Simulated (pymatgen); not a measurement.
# Diffraction lines of LaFe₂P₂

LaFe₂P₂, tetragonal, space group I4/mmm (No. 139), with a = 3.786 Å and c = 11.020 Å (computed by DFT). What is shown is a simulation from the crystal structure: neutrons of 1.594 Å, from 0° to 85°, kinematic theory, the atoms at rest. Lines under 0.5 % of the strongest are left out.

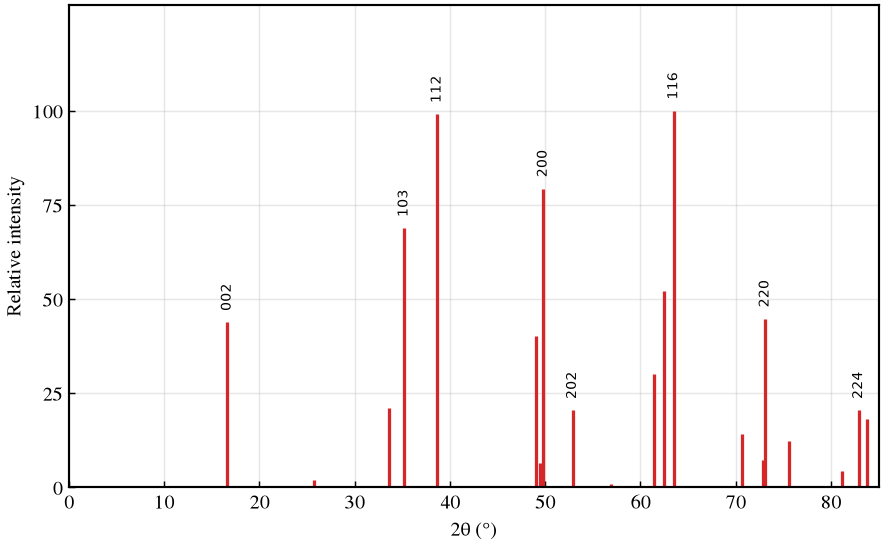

The strongest line is (116) at 2θ = 63.51°, which by Bragg's law belongs to a spacing of 1.514 Å. The next strongest, (112) at 38.66°, reaches 99 % of it. For every line h + k + l is even: the cell is body-centred, and the other reflections cancel. The lines (002), (004) and (008) are orders of reflection by the same planes, stacked along the long c axis. Towards low angles the pattern ends with (002) at 16.63°, from planes 5.510 Å apart.

Run time: 1.3 s on 1 thread of Arm Neoverse V2, shared host (pymatgen, neutron powder pattern, LaFe2P2).
